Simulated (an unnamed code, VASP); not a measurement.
## MgTe: VASP beside the unnamed code

Aim: how closely do two programs agree when they are given the same cell, functional and k mesh?

Calculated with the unnamed code; plane waves, with VASP 6.6.1 beside it; zone-centre phonons at LDA.

**1. Starting point**

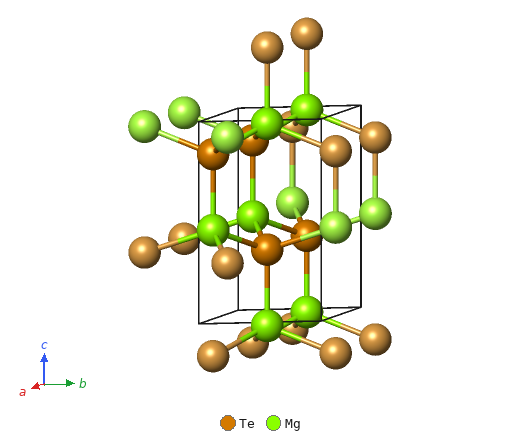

Start, viewed slightly off an axis; tellurium orange, magnesium green. 2×1×1 cells are drawn. Some periodic images of atoms are drawn too.

**2. The unnamed code: zone-centre phonons, LDA**

The unnamed code runs on its default PAW (the set named soft_2) files.

Second derivatives magnify differences that forces hide, and they need a tight electronic threshold.

Input file input.yaml:

```yaml
crystal:
  lattice:
    - [4.463925622, 0.0, 0.0]
    - [-2.231962811, 3.8658729892, 0.0]
    - [0.0, 0.0, 7.2581461857]
  atoms:
    - { symbol: Te, position: [0.6666666667, 0.3333333333, 0.8808217095] }
    - { symbol: Te, position: [0.3333333333, 0.6666666667, 0.3808217095] }
    - { symbol: Mg, position: [0.6666666667, 0.3333333333, 0.5041782905] }
    - { symbol: Mg, position: [0.3333333333, 0.6666666667, 0.0041782905] }
hamiltonian:
  xc: lda
  pseudopotentials: { kind: paw }
kpoints:
  mp_grid: { grid: [10, 10, 6] }
scf:
  occupations: { method: fixed }
phonons:
  method: dfpt
  qpoints: [[0, 0, 0]]
  dielectric: true
  rigid_motions: translations
```

Command:

```console
$ dft run input.yaml --threads 4 --pin off --max-ram 9216MiB --backend cpu --events-out ev --progress --plain --runs-dir out
```

Numbers of over 12 decimals in the logs are rounded to 6 here.

The program printed:

```text
Engine: dft, aarch64-unknown-linux-gnu
Pseudopotentials: kind: paw
Pseudopotential: Te, paw, valence charge 16, recommended cutoff 420 eV (normal), Te.paw
Pseudopotential: Mg, paw, valence charge 10, recommended cutoff 420 eV (normal), Mg.paw
Functional definition: SPW92
  exchange = slater_x
  correlation = pw_c
Crystal: 4 atoms, lattice volume = 125.254 Å³
Basis set: ecut = 420 eV, 2479 PW (Γ), exchange–correlation on 60×60×100 points (8 copies of the dense FFT grid, shifted against one another)
Bands: 32, of which v1, the nominal top of the filled ones, is band 26 counted from 1 (25 counted from 0)
Symmetry: 12 space group operations
k-points: 172 of 600 (irreducible under 2 space group operations, time reversal used)
Non-local potential: Te, projectors of the file, l = 0: 2, l = 1: 2, l = 2: 2, l = 3: 2
Non-local potential: Mg, projectors of the file, l = 0: 3, l = 1: 2, l = 2: 1
PAW form: soft (Blöchl's): semilocal exchange-correlation on the pseudo side does not see the compensation charge
PAW frozen core: Te, regenerated for the run's functional, and the local potential with it (the file was generated under x = pbe(κ = 0.804, μ = 0.219515), c = pbe(β = 0.066725))
PAW frozen core: Mg, regenerated for the run's functional, and the local potential with it (the file was generated under x = pbe(κ = 0.804, μ = 0.219515), c = pbe(β = 0.066725))
PAW one-centre angular grid: Te, 590 points (default); XC on 64 Gauss nodes
PAW one-centre angular grid: Mg, 110 points (default); XC on 64 Gauss nodes
Initial density: superposition of atomic densities (neutral atoms: chi_scale 0, normalization atom), corrected by the library's trained network
Initial wavefunctions: pseudopotential atomic-orbital guess
Functional: x = slater, c = lda
SCF iter   1: F=—  HF=-17460.978423 eV  |F-HF|=—  |Δ(HF+E_count)|=         —  Δρ=5.17e-3  dr2=1.21e-2  ethr=1.77e-3  ⟨swp⟩=5.0  Hψ=20485  notcnv=0  defer=667
preconditioner: auto → Resta (q_TF=auto, 2.356 Å⁻¹)  ε∞=3.3  [insulator: Δε(μ)=2.573 eV  Ē_g=8.778 eV  n_scr=22 (ndim 8)  ℏωp=13.3 eV  f_vac=0.089  ε∞_Penn≈3.3]
SCF iter   2: F=—  HF=-17460.970041 eV  |F-HF|=—  |Δ(HF+E_count)|=   8.38e-3  Δρ=2.21e-3  dr2=2.83e-3  ethr=2.33e-5  ⟨swp⟩=2.0  Hψ=11696  notcnv=0  defer=688
SCF iter   3: F=—  HF=-17460.969563 eV  |F-HF|=—  |Δ(HF+E_count)|=   4.77e-4  Δρ=5.89e-4  dr2=3.25e-4  ethr=5.43e-6  ⟨swp⟩=2.0  Hψ=10058  notcnv=0  defer=688
SCF iter   4: F=—  HF=-17460.969588 eV  |F-HF|=—  |Δ(HF+E_count)|=   2.41e-5  Δρ=5.81e-5  dr2=8.02e-6  ethr=6.25e-7  ⟨swp⟩=1.0  Hψ=5242  notcnv=0  defer=543
SCF iter   5: F=—  HF=-17460.969586 eV  |F-HF|=—  |Δ(HF+E_count)|=   1.22e-6  Δρ=2.31e-5  dr2=6.64e-7  ethr=1.54e-8  ⟨swp⟩=3.0  Hψ=9372  notcnv=0  defer=329
SCF iter   6: F=—  HF=-17460.969586 eV  |F-HF|=—  |Δ(HF+E_count)|=   4.94e-7  Δρ=5.02e-6  dr2=6.76e-8  ethr=1.28e-9  ⟨swp⟩=2.0  Hψ=6008  notcnv=0  defer=274
SCF iter   7: F=—  HF=-17460.969586 eV  |F-HF|=—  |Δ(HF+E_count)|=   3.94e-8  Δρ=1.10e-6  dr2=3.15e-9  ethr=1.30e-10  ⟨swp⟩=2.0  Hψ=6245  notcnv=0  defer=275
SCF iter   8: F=-17460.969586 eV  HF=-17460.969586 eV  |F-HF|=1.82e-11  |Δ(HF+E_count)|=  7.82e-10  Δρ=1.91e-7  dr2=6.05e-11  ethr=1.00e-12  ⟨swp⟩=13.2  Hψ=43302  notcnv=0
SCF 1 converged in 8 iterations: F = -17460.969586 eV  dr2 = 6.05e-11
  greatest PAW one-centre occupation: 1.000 electrons in one spin orbital (limit 2), on the Mg atom at site 2 (counted from 0), in its partial waves of l = 1
NSCF: frozen V_eff on 2 k-points
DFPT response loops at Γ: preconditioner auto → Resta (q_TF=auto, 2.356 Å⁻¹)  ε∞=4.8 (no band partly filled); β = 1.00, the filter's whole step (`scf.mixing.beta` (0.50) is not read by the response loops at its default; to damp them type it under 1.00, their step now; it binds the ground state too); Broyden in place of MSR1
── the response to a field inside a basis, on 10×10×6 k-points: an SCF that follows is theirs, and a resumed run solves both again ──
Bands: 27, of which v1, the nominal top of the filled ones, is band 26 counted from 1 (25 counted from 0)
k-points: 90 of 600 (irreducible under 4 space group operations, time reversal used)
Initial density: handed on by an earlier stage of this run
Initial wavefunctions: pseudopotential atomic-orbital guess (no wavefunctions were taken with the density)
Eigensolver: Dense (90 Hₖ)
SCF iter   1: F=—  HF=-17460.963034 eV  |F-HF|=—  |Δ(HF+E_count)|=         —  Δρ=5.12e-5  dr2=9.26e-7  ethr=1.00e-1
preconditioner: auto → Resta (q_TF=auto, 2.356 Å⁻¹)  ε∞=4.3  [insulator: Δε(μ)=2.851 eV  Ē_g=7.334 eV  n_scr=22 (ndim 8)  ℏωp=13.3 eV  f_vac=0.078  ε∞_Penn≈4.3]
SCF iter   2: F=—  HF=-17460.963034 eV  |F-HF|=—  |Δ(HF+E_count)|=   3.52e-7  Δρ=2.78e-5  dr2=3.52e-7  ethr=1.78e-9
SCF iter   3: F=-17460.963034 eV  HF=-17460.963034 eV  |F-HF|=1.25e-8  |Δ(HF+E_count)|=   2.86e-7  Δρ=5.38e-6  dr2=2.71e-8  ethr=6.77e-10
SCF 1 converged in 3 iterations: F = -17460.963034 eV  dr2 = 2.71e-8
DFPT response loops at Γ: preconditioner auto → Resta (q_TF=auto, 2.356 Å⁻¹)  ε∞=4.6 (no band partly filled); β = 1.00, the filter's whole step (`scf.mixing.beta` (0.50) is not read by the response loops at its default; to damp them type it under 1.00, their step now; it binds the ground state too); Broyden in place of MSR1
SCF converged after 8 iterations
Free energy (F): -17460.969586 eV
Harris-Foulkes:  -17460.969586 eV  (|F-HF|=1.82e-11)
Internal energy: -17460.969586 eV  (E = F + TS)
E sigma→0 (E₀):  -17460.969586 eV
Fermi energy:    4.823686 eV
--- Per-component energies (eV) ---
  E_band       = -1308.618402
  E_kinetic    = 518.300140
  E_local      = -6472.738638  (includes V_loc(G=0)·N_el)
  E_nonlocal   = -415.157484
  E_hartree    = 3086.211987
  E_xc         = -306.395474
  E_vxc        = -286.119271  (∫ρ·V_xc dr)
  E_paw        = -9564.335518  (= ΣΔE_a)
  E_vpaw       = -825.327048  (= ΣTr[D̂ρ^β])
  E_aug_tail   = -0.000390  (compensation charges beyond the density's cutoff)
  E_ewald      = -4308.512490
  E_core_change = 1.658281  (= ΣΔE_core)
  E_smearing   = -0.000000  (= −TS)
  E_closure    = 0.000000  (closes the sum)
  Σ components = -17460.969586   (vs F -17460.969586, Δ=0.00e0)
--- Band table (eV; the first three rows and the last of 172) ---
  k-point 0: bands = [... 22 lower, 4.2798, 4.8086, 4.8086, 4.8237, 7.3926, 7.8083, 10.1231, 10.1231, ... 2 higher]
  k-point 1: bands = [... 22 lower, 4.3117, 4.3735, 4.7692, 4.7692, 7.8025, 7.8836, 10.1290, 10.1290, ... 2 higher]
  k-point 2: bands = [... 22 lower, 4.4011, 4.4011, 4.6647, 4.6647, 8.0927, 8.3564, 10.1951, 10.1951, ... 2 higher]
  k-point 171: bands = [... 22 lower, 2.7916, 3.0340, 3.6250, 3.9807, 8.6284, 9.3959, 9.5392, 10.4018, ... 2 higher]
--- Phonons (Γ-DFPT): 4 representative perturbations + reference, on 172 of 600 k-points (Σ response iterations 13) ---
  k mesh reduced under 2 symmetry operations, with k and −k counted as one. Each operation leaves every solved perturbation unchanged. A smaller set is not considered because the run solves the response to a homogeneous field
  ASR residual: 1.911e-4 → 0.000e0 eV/Å²; symmetrization residual: 5.217e-6 eV/Å²
  ASR residual per site (eV/Å²): 1.91e-4 1.91e-4 3.79e-5 3.79e-5
  Γ frequencies (cm⁻¹): 0.00 0.00 0.00 33.03 33.03 119.03 251.19 253.91 253.91 257.12 257.12 278.14
  ε∞ (high-frequency dielectric tensor):
        5.618011     0.000000     0.000000
        0.000000     5.618011     0.000000
        0.000000     0.000000     5.748805
  ε⁰ (static dielectric tensor: ions relaxed, cell fixed):
        7.594229     0.000000    -0.000000
        0.000000     7.594229    -0.000000
       -0.000000    -0.000000     8.032231
  ε⁰ − ε∞ (ionic part):
        1.976218    -0.000000    -0.000000
       -0.000000     1.976218    -0.000000
       -0.000000    -0.000000     2.283427
  softest optical mode at Γ: 33.03 cm⁻¹; the repairs (sum rule, projections) moved no ω² at Γ by more than (1.06 cm⁻¹)²
  Born effective charges Z* (e; rows j = field, columns β = displacement):
    site 0:
        -1.84251    0.00000   -0.00000
        -0.00000   -1.84251    0.00000
        -0.00000    0.00000   -1.93487
    site 1:
        -1.84251    0.00000    0.00000
         0.00000   -1.84251    0.00000
         0.00000   -0.00000   -1.93487
    site 2:
         1.84251    0.00000    0.00000
         0.00000    1.84251   -0.00000
        -0.00000    0.00000    1.93487
    site 3:
         1.84251   -0.00000    0.00000
        -0.00000    1.84251    0.00000
        -0.00000   -0.00000    1.93487
  Z* charge neutrality: 3.927e-3 e pre-enforcement
  solved inside a basis spanned on kpoints, on 10×10×6 k-points, its susceptibility summed on 16×16×8: ε∞ is read to err by 1.7e-2, Z* by 1.8e-2 e (field_mesh: kpoints solves on kpoints); Z* is corrected for what the basis lacks
  optical modes at Γ without the LO–TO term, one row a degenerate level:
      ω (cm⁻¹)  modes    IR ((D/Å)²/amu)
         33.03      2             0.0000
        119.03      1             0.0000
        251.19      1             8.4610
[...]
optical modes at Γ + LO–TO along q̂ = [1.0000, 0.0000, 0.0000]:
      ω (cm⁻¹)  modes    IR ((D/Å)²/amu)
[...]
optical modes at Γ + LO–TO along q̂ = [0.0000, 1.0000, 0.0000]:
      ω (cm⁻¹)  modes    IR ((D/Å)²/amu)
[...]
278.14      1             0.0000
        298.94      1             7.6725
  optical modes at Γ + LO–TO along q̂ = [0.0000, 0.0000, 1.0000]:
      ω (cm⁻¹)  modes    IR ((D/Å)²/amu)
         33.03      2             0.0000
        119.03      1             0.0000
        253.91      2             0.0000
        257.12      2            15.3451
        278.14      1             0.0000
        296.91      1             8.4610
--- Phonons (arbitrary-q DFPT): 1 explicit q-point ---
  q = [0, 0, 0] (of the zone-centre solve; hermiticity 1.10e-6, symmetrization 5.07e-7): -0.00 -0.00 0.00 33.03 33.03 119.03 251.19 253.91 253.91 257.12 257.12 278.14
  sum rule: each row above includes the acoustic sum rule's correction from the zone centre's row sums; it moved no ω² by more than (0.65 cm⁻¹)²
```

It took 5.5 min on 4 threads of Arm Neoverse N1, shared host; peak memory 2.7 GiB; 21 min of CPU time.

In the SCF lines HF is the Harris–Foulkes energy and dr2 the Hartree energy of the density residual, in eV; the loop may stop once dr2 is under the threshold and the program's other checks hold. Hψ counts applications of the Hamiltonian.

[end of part 1 of 3]

[Lines on the potential files, build, host, timing and source positions are cut from VASP's logs without a mark.]

[Logs are printed without paths, hosts, clocks, repeated set-up lines and the standing remarks that a program may print on its own settings, such as how far it seeks lower states.]

[Hosts, paths, dates, database ids (printed as entryN), source tags and the programs' standing remarks are cut or masked in the printed files.]
